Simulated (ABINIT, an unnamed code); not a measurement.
# AlN (P6_3mc): elastic constants by linear response, part 2 of 3

Aim: elastic and dielectric response of AlN (P6_3mc).

ABINIT 10.8.3; DFT LDA, scalar-relativistic, plane waves, PseudoDojo norm-conserving pseudopotentials.

So far. Step 3 (Relaxing the cell and atoms): The volume changes by +0.0 % in this run and stands +0.0 % from the first cell.

The database entry behind the starting cell differs from later determinations by our own check (inner coordinate u about 0.002 short), so it need not match the best structure at ambient conditions.

## Step 6: Zone-centre response

The derivative of the wavefunctions by k comes first, since the response to a field is built on it; then the field and the displacements that symmetry doesn't supply are solved at q = 0. Strain perturbations add the elastic and piezoelectric tensors.

It reads the wavefunctions written in step 4.

Input file dfpt_gamma.abi:

```
ndtset 2

# common to the responses
getwfk_filepath "gso_WFK"
kptopt 2
nqpt 1
qpt 0.0 0.0 0.0
asr 0
chneut 0

# d/dk
rfelfd1 2
rfdir1 1 1 1
iscf1 -3
tolwfr1 1.0d-20

# displacements, field, strain
rfphon2 1
rfatpol2 1 4
rfdir2 1 1 1
rfelfd2 3
getddk2 1
rfstrs2 3
tolvrs2 1.0d-10
prtwf2 0

# basis, mesh and filling
ecut 51.0
ecutsm 3.0
ngkpt 9 9 4
nshiftk 1
shiftk 0.0 0.0 0.5
istwfk *1
occopt 1
nband 8
nstep 100
diemac 9.0
prtebands 0
prtgsr 0
useylm 1

# cell and atoms
acell 3*1.0 Angstrom
rprim 
    3.031641791 0.0 0.0
    -1.515820895 2.625478806 0.0
    0.0 0.0 4.831776539
ntypat 2
znucl 13 7
natom 4
typat 1 1 2 2
xred 
    1/3 2/3 -0.0016077368
    2/3 1/3 0.4983922632
    1/3 2/3 0.3816077368
    2/3 1/3 0.8816077368
pp_dirpath "./pseudo"
pseudos "Al.upf, N.upf"
```

The run is started by

```console
> OMP_NUM_THREADS=1 mpirun -n 4 abinit dfpt_gamma.abi > dfpt_gamma.log
```

Numbers of over 12 decimals in the logs are rounded to 6 here.

dfpt_gamma.abo, the main output file:

```text
[banners, grids, parts of the stress and lines that vanish by symmetry left out]
- input  file    -> dfpt_gamma.abi
- output file    -> dfpt_gamma.abo
- root for input  files -> dfpt_gammai
[...]
DATASET    1 : space group P6_3 m c (#186); Bravais hP (primitive hexag.)
[...]
nfft =       96000          nkpt =         162
[...]
DATASET    2 : space group P6_3 m c (#186); Bravais hP (primitive hexag.)
[...]
nfft =       96000          nkpt =         162
[...]
== DATASET  1 ==================================================================
[...]
cutoff_energies: {ecut:  51.0, pawecutdg:  -1.0, }
[...]
-  7.00000   5.00000  180309                  znucl, zion, pspdat
[...]
Perturbation : derivative vs k along direction   1
[...]
-ETOT  1  -25.836493623765     -2.584E+01 2.985E+00 0.000E+00
 ETOT  2  -25.943686153546     -1.072E-01 9.033E-02 0.000E+00
 ETOT  3  -25.944944187423     -1.258E-03 2.386E-04 0.000E+00
 ETOT  4  -25.944964869713     -2.068E-05 1.067E-05 0.000E+00
 ETOT  5  -25.944965276459     -4.067E-07 1.997E-07 0.000E+00
[...]
At SCF step   14   max residual=  1.00E-20 < tolwfr=  1.00E-20 =>converged.
[...]
Perturbation : derivative vs k along direction   2
[...]
-ETOT  1  -25.836472383857     -2.584E+01 2.985E+00 0.000E+00
[...]
At SCF step   14   max residual=  1.00E-20 < tolwfr=  1.00E-20 =>converged.
[...]
Perturbation : derivative vs k along direction   3
[...]
-ETOT  1  -7.623268     -7.623E+00 9.565E-01 0.000E+00
[...]
At SCF step   14   max residual=  9.95E-21 < tolwfr=  1.00E-20 =>converged.
[...]
1        1       1.5159638992   -0.0000000000
     1        2      -0.5251452992    0.0000000000
     1        3       0.0000000000    0.0000000000
     2        1      -0.5251452992    0.0000000000
     2        2       0.9095783397   -0.0000000000
     2        3       0.0000000000    0.0000000000
     3        1       0.0000000000    0.0000000000
     3        2       0.0000000000    0.0000000000
     3        3       0.9294042006   -0.0000000000
[...]
== DATASET  2 ==================================================================
[...]
cutoff_energies: {ecut:  51.0, pawecutdg:  -1.0, }
[...]
Perturbation : displacement of atom   1   along direction   1
[...]
-ETOT  1   6.672841     -1.963E+01 1.563E-01 7.197E+02
[...]
At SCF step    9       vres2   =  9.56E-11 < tolvrs=  1.00E-10 =>converged.
[...]
Perturbation : displacement of atom   1   along direction   3
[...]
-ETOT  1   22.688624211275     -6.947E+01 7.443E-01 1.048E+04
[...]
At SCF step   12       vres2   =  8.32E-11 < tolvrs=  1.00E-10 =>converged.
[...]
Perturbation : displacement of atom   3   along direction   1
[...]
-ETOT  1   9.833168     -1.207E+03 1.547E+00 9.004E+03
[...]
At SCF step   11       vres2   =  2.89E-11 < tolvrs=  1.00E-10 =>converged.
[...]
Perturbation : displacement of atom   3   along direction   3
[...]
-ETOT  1   34.343687572883     -3.138E+03 3.097E+00 1.331E+05
[...]
At SCF step   12       vres2   =  8.19E-12 < tolvrs=  1.00E-10 =>converged.
[...]
Perturbation : homogeneous electric field along direction   1
[...]
-ETOT  1  -105.24970218257     -1.052E+02 7.172E+00 1.296E+04
[...]
Perturbation : homogeneous electric field along direction   3
[...]
-ETOT  1  -33.369805476305     -3.337E+01 2.071E+00 3.189E+03
[...]
-ETOT  1   11.024402356811     -2.059E+01 2.296E+01 1.992E+04
[...]
-ETOT  1   11.020793792824     -2.059E+01 2.713E+01 1.991E+04
[...]
-ETOT  1   10.898877914452     -2.262E+01 1.513E+02 1.933E+04
[...]
-ETOT  1   1.680588     -1.396E+01 1.547E+01 1.912E+03
[...]
-ETOT  1   1.678968     -1.397E+01 1.372E+01 1.912E+03
[...]
At SCF step    9       vres2   =  7.74E-12 < tolvrs=  1.00E-10 =>converged.
[...]
-ETOT  1   2.563627     -1.503E+01 2.966E+00 4.152E+03
[...]
ETOT  8   1.863925     -2.793E-10 2.993E-12 1.271E-09
 ETOT  9   1.863925     -5.613E-13 1.394E-13 2.349E-11
 At SCF step    9       vres2   =  2.35E-11 < tolvrs=  1.00E-10 =>converged.
[...]
Dielectric tensor, in cartesian coordinates,
[...]
1    6   1    6         4.2625931352        -0.0000000000
   1    6   2    6         0.0000000006        -0.0000000000
   1    6   3    6        -0.0000000000        -0.0000000000
   2    6   1    6         0.0000000006        -0.0000000000
   2    6   2    6         4.2625931348        -0.0000000000
   2    6   3    6        -0.0000000000        -0.0000000000
   3    6   1    6        -0.0000000000        -0.0000000000
   3    6   2    6        -0.0000000000        -0.0000000000
   3    6   3    6         4.4896024550        -0.0000000000
  Effective charges, in cartesian coordinates,
[...]
1    1   1    6         2.4993458130         0.0000000000
   2    1   1    6        -0.0000000000         0.0000000000
   3    1   1    6         0.0000000000         0.0000000000
   1    2   1    6         2.4993458130         0.0000000000
   2    2   1    6        -0.0000000000         0.0000000000
[...]
Effective charges, in cartesian coordinates,
[...]
Rigid-atom elastic tensor , in cartesian coordinates,
[...]
2    4   2    7        -0.2731717360         0.0000000000
   2    4   3    7        -0.0000000001         0.0000000000
   2    4   1    8         0.1401243426         0.0000000000
   2    4   2    8         0.0000000108         0.0000000000
   2    4   3    8         0.0000000381         0.0000000000
   3    4   1    7         0.1480883086         0.0000000000
[...]
Rigid-atom proper piezoelectric tensor, in cartesian coordinates,
[...]
3    6   2    8        -0.0000000000         0.0000000000
   3    6   3    8        -0.0000000000         0.0000000000
  Phonon wavevector (reduced coordinates) :  0.00000  0.00000  0.00000
 Phonon energies in Hartree :
[...]
Phonon frequencies in cm-1    :
-  1.755187E-01  2.714380E-01  2.714389E-01  2.411910E+02  2.411910E+02
-  5.806866E+02  6.708001E+02  7.330504E+02  7.330504E+02  7.384656E+02
-  7.384656E+02  7.806340E+02
  Phonon at Gamma, with non-analyticity in the
[...]
Phonon energies in Hartree :
[...]
Phonon frequencies in cm-1    :
-  1.755187E-01  2.714380E-01  2.746817E-01  2.411910E+02  2.411910E+02
-  5.806866E+02  6.708001E+02  7.330504E+02  7.330504E+02  7.384656E+02
-  7.806340E+02  9.757807E+02
  Phonon at Gamma, with non-analyticity in the
[...]
Phonon energies in Hartree :
[...]
Phonon frequencies in cm-1    :
-  1.755187E-01  2.714389E-01  2.746807E-01  2.411910E+02  2.411910E+02
-  5.806866E+02  6.708001E+02  7.330504E+02  7.330504E+02  7.384656E+02
-  7.806340E+02  9.757807E+02
  Phonon at Gamma, with non-analyticity in the
[...]
Phonon energies in Hartree :
[...]
Phonon frequencies in cm-1    :
-  1.939253E-01  2.714380E-01  2.714389E-01  2.411910E+02  2.411910E+02
-  5.806866E+02  7.330504E+02  7.330504E+02  7.384656E+02  7.384656E+02
-  7.806340E+02  9.439975E+02
[...]
fcart2     0.0000000000E+00  0.0000000000E+00  0.0000000000E+00
           strten2     0.0000000000E+00  0.0000000000E+00  0.0000000000E+00
================================================================================
```

Numbers from this step:

| Quantity | Value |
| --- | --- |
| miss of the charge sum rule | 0.001969 e |
| largest acoustic frequency at the zone centre before the sum rule | 0.27 cm⁻¹ |
| highest optical zone-centre mode (no LO-TO term) | 780.6 cm⁻¹ |
| lowest optical zone-centre mode | 241.2 cm⁻¹ |
| mean high-frequency dielectric constant | 4.338 |
| largest Born charge in size (third of the trace) | 2.557 e |

Born charge (rows field, columns displacement), before the sum rule (e), principal values of the symmetric part by kind of site:

```csv
atom,atoms with these values,low,middle,high,mean
Al1,2,2.50,2.50,2.67,2.56
N3,2,-2.67,-2.50,-2.50,-2.56
```

In full for Al1:

```
2.50 0.00 0.00
0.00 2.50 0.00
0.00 0.00 2.67
```

High-frequency dielectric tensor:

```
4.26 0.00 0.00
0.00 4.26 0.00
0.00 0.00 4.49
```

The acoustic modes at Γ come out as far as 0.3 cm⁻¹ from zero, where they should vanish, a small numerical error; the Born charges miss their sum rule by 0.0020 e, which is good.

## Step 7: Modes with the sum rule

anaddb reads the merged derivatives, imposes the acoustic sum rule and charge neutrality, and adds the LO-TO term along chosen directions. Relaxed-ion constants follow from the clamped ones, the internal strain and the force constants.

Input file anaddb.abi:

```
ddb_filepath "gamma_DDB"
output_file "anaddb.abo"
outdata_prefix "anaddb"
asr 1
chneut 1
enunit 2
eivec 1
nph1l 1
qph1l 0.0 0.0 0.0 1.0
dieflag 3
nph2l 3
qph2l 
    1.0 0.0 0.0 0.0
    0.0 0.0 1.0 0.0
    1.0 1.0 1.0 0.0
elaflag 3
instrflag 1
piezoflag 3
```

Input file mrgddb.in:

```
gamma_DDB
merged
2
dfpt_gammao_DS2_DDB
gso_DDB
```

The run is started by

```console
> mrgddb < mrgddb.in > mrgddb.log
> OMP_NUM_THREADS=1 anaddb anaddb.abi > anaddb.log
```

anaddb.abo, the main output file:

```text
[banners, grids, parts of the stress and lines that vanish by symmetry left out]
-outvars_anaddb: echo values of input variables ----------------------

 Flags :
[...]
Dielectric Tensor and Effective Charges
[...]
Effective charge tensors after
[...]
Phonon wavevector (reduced coordinates) :  0.00000  0.00000  0.00000
 Phonon energies in Hartree :
[...]
Phonon energies in meV     :
-  0.000000E+00  0.000000E+00  0.000000E+00  2.990385E+01  2.990385E+01
-  7.199596E+01  8.316861E+01  9.088666E+01  9.088666E+01  9.155806E+01
-  9.155806E+01  9.678627E+01
 Phonon frequencies in cm-1    :
-  0.000000E+00  0.000000E+00  0.000000E+00  2.411908E+02  2.411908E+02
-  5.806866E+02  6.708001E+02  7.330503E+02  7.330503E+02  7.384655E+02
-  7.384655E+02  7.806339E+02
 Phonon frequencies in Thz     :
-  0.000000E+00  0.000000E+00  0.000000E+00  7.230719E+00  7.230719E+00
-  1.740855E+01  2.011008E+01  2.197630E+01  2.197630E+01  2.213864E+01
-  2.213864E+01  2.340282E+01
 Phonon energies in Kelvin  :
-  0.000000E+00  0.000000E+00  0.000000E+00  3.470198E+02  3.470198E+02
-  8.354784E+02  9.651316E+02  1.054696E+03  1.054696E+03  1.062487E+03
-  1.062487E+03  1.123158E+03
[...]
-  1  0.00000000E+00  3.06532279E-07  2.58687298E-03
-     0.00000000E+00  0.00000000E+00  0.00000000E+00
-  2  0.00000000E+00  3.06532279E-07  2.58687298E-03
-     0.00000000E+00  0.00000000E+00  0.00000000E+00
-  3  0.00000000E+00  3.06532281E-07  2.58687301E-03
-     0.00000000E+00  0.00000000E+00  0.00000000E+00
-  4  0.00000000E+00  3.06532281E-07  2.58687301E-03
-     0.00000000E+00  0.00000000E+00  0.00000000E+00
[...]
-  1  0.00000000E+00 -2.58687298E-03  3.06529314E-07
-     0.00000000E+00  0.00000000E+00  0.00000000E+00
-  2  0.00000000E+00 -2.58687298E-03  3.06529314E-07
-     0.00000000E+00  0.00000000E+00  0.00000000E+00
-  3  0.00000000E+00 -2.58687300E-03  3.06529318E-07
-     0.00000000E+00  0.00000000E+00  0.00000000E+00
-  4  0.00000000E+00 -2.58687300E-03  3.06529318E-07
-     0.00000000E+00  0.00000000E+00  0.00000000E+00
[...]
-  1  2.58687300E-03  0.00000000E+00  0.00000000E+00
-     0.00000000E+00  0.00000000E+00  0.00000000E+00
-  2  2.58687300E-03  0.00000000E+00  0.00000000E+00
-     0.00000000E+00  0.00000000E+00  0.00000000E+00
-  3  2.58687302E-03  0.00000000E+00  0.00000000E+00
-     0.00000000E+00  0.00000000E+00  0.00000000E+00
-  4  2.58687302E-03  0.00000000E+00  0.00000000E+00
-     0.00000000E+00  0.00000000E+00  0.00000000E+00
[...]
-  1  2.16677327E-03  1.55981077E-03  0.00000000E+00
-     0.00000000E+00  0.00000000E+00  0.00000000E+00
-  2 -2.16677327E-03 -1.55981077E-03  0.00000000E+00
-     0.00000000E+00  0.00000000E+00  0.00000000E+00
[...]
-     1         -0.000000    -0.000000    -0.000000     0.000000
-     2         -0.000000     0.000000    -0.000000     0.000000
-     3         -0.000000    -0.000000     0.000000     0.000000
-     4         -0.000000    -0.000000     0.000000     0.000000
-     5          0.000000    -0.000000    -0.000000     0.000000
[...]
-     8         -0.000000     0.000000     0.000000     0.000000
[...]
-   1     Real    0.0000E+00  0.0000E+00  0.0000E+00  0.0000E+00  0.0000E+00  0.0000E+00  0.0000E+00
[...]
-   2     Real    0.0000E+00  0.0000E+00  0.0000E+00  0.0000E+00  0.0000E+00  0.0000E+00  0.0000E+00
[...]
-   3     Real    0.0000E+00  0.0000E+00  0.0000E+00  0.0000E+00  0.0000E+00  0.0000E+00  0.0000E+00
[...]
-   4     Real    0.0000E+00  0.0000E+00  0.0000E+00  0.0000E+00  0.0000E+00  0.0000E+00  0.0000E+00
[...]
-   5     Real    0.0000E+00  0.0000E+00  0.0000E+00  0.0000E+00  0.0000E+00  0.0000E+00  0.0000E+00
[...]
-   8     Real    0.0000E+00  0.0000E+00  0.0000E+00  0.0000E+00  0.0000E+00  0.0000E+00  0.0000E+00
[...]
-   9     Real    0.0000E+00  0.0000E+00  0.0000E+00  0.0000E+00  0.0000E+00  0.0000E+00  0.0000E+00
[...]
-  10     Real    4.9638E-04  2.4708E-04  0.0000E+00  3.5021E-04  0.0000E+00  0.0000E+00  7.4346E-04
[...]
-  11     Real    2.4708E-04  4.9638E-04  0.0000E+00 -3.5021E-04  0.0000E+00  0.0000E+00  7.4346E-04
[...]
Phonon at Gamma, with non-analyticity in the
[...]
Phonon energies in Hartree :
[...]
Phonon energies in meV     :
[...]
-  9.678627E+01  1.209799E+02
 Phonon frequencies in cm-1    :
[...]
-  7.806339E+02  9.757685E+02
 Phonon frequencies in Thz     :
[...]
-  2.340282E+01  2.925280E+01
 Phonon energies in Kelvin  :
[...]
-  1.123158E+03  1.403913E+03
[...]
Phonon at Gamma, with non-analyticity in the
[...]
Phonon energies in Hartree :
[...]
Phonon energies in meV     :
[...]
-  9.678627E+01  1.170374E+02
 Phonon frequencies in cm-1    :
[...]
-  7.806339E+02  9.439702E+02
 Phonon frequencies in Thz     :
[...]
-  2.340282E+01  2.829952E+01
 Phonon energies in Kelvin  :
[...]
-  1.123158E+03  1.358163E+03
[...]
-  4  0.00000000E+00  2.58687296E-03 -5.13068795E-07
-     0.00000000E+00  0.00000000E+00  0.00000000E+00
[...]
-  1  2.58687299E-03  0.00000000E+00  0.00000000E+00
-     0.00000000E+00  0.00000000E+00  0.00000000E+00
-  2  2.58687299E-03  0.00000000E+00  0.00000000E+00
-     0.00000000E+00  0.00000000E+00  0.00000000E+00
-  3  2.58687301E-03  0.00000000E+00  0.00000000E+00
-     0.00000000E+00  0.00000000E+00  0.00000000E+00
-  4  2.58687301E-03  0.00000000E+00  0.00000000E+00
-     0.00000000E+00  0.00000000E+00  0.00000000E+00
[...]
-  1  2.16677532E-03  1.55980794E-03  0.00000000E+00
-     0.00000000E+00  0.00000000E+00  0.00000000E+00
[...]
Phonon at Gamma, with non-analyticity in the
[...]
Phonon energies in Hartree :
[...]
Phonon energies in meV     :
-  0.000000E+00  0.000000E+00  0.000000E+00  2.990385E+01  2.990385E+01
-  7.199596E+01  8.589448E+01  9.088666E+01  9.088666E+01  9.155806E+01
-  9.678627E+01  1.198217E+02
 Phonon frequencies in cm-1    :
-  0.000000E+00  0.000000E+00  0.000000E+00  2.411908E+02  2.411908E+02
-  5.806866E+02  6.927857E+02  7.330503E+02  7.330503E+02  7.384655E+02
-  7.806339E+02  9.664274E+02
 Phonon frequencies in Thz     :
-  0.000000E+00  0.000000E+00  0.000000E+00  7.230719E+00  7.230719E+00
-  1.740855E+01  2.076919E+01  2.197630E+01  2.197630E+01  2.213864E+01
-  2.340282E+01  2.897277E+01
 Phonon energies in Kelvin  :
-  0.000000E+00  0.000000E+00  0.000000E+00  3.470198E+02  3.470198E+02
-  8.354784E+02  9.967640E+02  1.054696E+03  1.054696E+03  1.062487E+03
-  1.123158E+03  1.390473E+03
[...]
-  3  2.13621443E-03 -3.02775059E-03  0.00000000E+00
-     0.00000000E+00  0.00000000E+00  0.00000000E+00
-  4 -2.13621443E-03  3.02775059E-03  0.00000000E+00
-     0.00000000E+00  0.00000000E+00  0.00000000E+00
[...]
Direction                     Dielectric constant
[...]
Elastic Tensor (clamped ion) (unit:10^2GP):
[...]
Elastic Tensor (relaxed ion) (unit:10^2GP):
[...]
Calculation of the tensor related to piezoelectric effetc
[...]
Proper piezoelectric constants (clamped ion) (unit:c/m^2)
[...]
Proper piezoelectric constants (relaxed ion) (unit:c/m^2)
[...]
-0.49758091     -0.00000000     -0.00000004
      0.00000000     -0.00000000      0.00000004
-
```

This step gave:

```
mean static dielectric constant      : 7.925
highest mode moved by the LO-TO term : 975.8 cm⁻¹
```

No LO-TO term; unit eigenvectors of the mass-weighted matrix, from anaddb's displacements. Modes at Γ, with each element's share of the kinetic energy:

```
mode  frequency (cm⁻¹)  Al %  N %
   1               0.0    66   34
   2               0.0    66   34
   3               0.0    66   34
   4             241.2    70   30
   5             241.2    70   30
   6             580.7    99    1
   7             670.8    34   66
   8             733.1    30   70
   9             733.1    30   70
  10             738.5    34   66
  11             738.5    34   66
  12             780.6     1   99
```

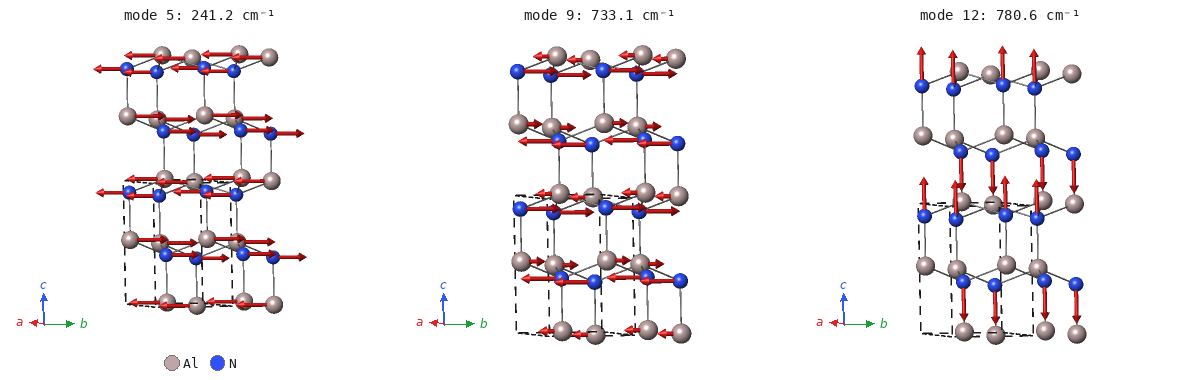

Displacement patterns of modes 5, 9 and 12 at Γ; arrows are exaggerated. 2×2×2 cells are drawn. Some periodic images of atoms are drawn too.

Static dielectric tensor (ions relaxed, fixed cell):

```
7.44 0.00 0.00
0.00 7.44 0.00
0.00 0.00 8.89
```

C, clamped ions (GPa):

```
563.2 140.6  88.0   0.0   0.0   0.0
140.6 563.2  88.0   0.0   0.0   0.0
 88.0  88.0 560.4   0.0   0.0   0.0
  0.0   0.0   0.0 144.5   0.0   0.0
  0.0   0.0   0.0   0.0 144.5   0.0
  0.0   0.0   0.0   0.0   0.0 211.3
```

C, relaxed ions (GPa):

```
448.1 192.3 158.2   0.0   0.0   0.0
192.3 448.1 158.2   0.0   0.0   0.0
158.2 158.2 405.0   0.0   0.0   0.0
  0.0   0.0   0.0 121.1   0.0   0.0
  0.0   0.0   0.0   0.0 121.1   0.0
  0.0   0.0   0.0   0.0   0.0 127.9
```

Piezoelectric e, clamped ions (C/m²). Tensor:

| field along | xx | yy | zz | yz | xz | xy |
| --- | --- | --- | --- | --- | --- | --- |
| x | 0 | 0 | 0 | 0 | 0.314 | 0 |
| y | 0 | 0 | 0 | 0.314 | 0 | 0 |
| z | 0.2222 | 0.2222 | -0.2987 | 0 | 0 | 0 |

Piezoelectric e, relaxed ions (C/m²). Tensor:

```csv
field along,xx,yy,zz,yz,xz,xy
x,0,0,0,0,-0.4976,0
y,0,0,0,-0.4976,0,0
z,-0.8887,-0.8887,2.162,0,0,0
```

Under pressure the printed tensor differs from the slope of stress against strain: the pressure of 13 GPa has been added to the upper 3×3 block of the two tables of C.

The rule moves no optical mode by more than 0.1 cm⁻¹.

(Continued in part 3 of 3.)

[Host names and launcher messages were left out of these logs when they were recorded.]

[Logs are printed without paths, hosts, clocks, repeated set-up lines and the standing remarks that a program may print on its own settings, such as how far it seeks lower states.]

[Hosts, paths, dates, database ids (printed as entryN), source tags and the programs' standing remarks are cut or masked in the printed files.]
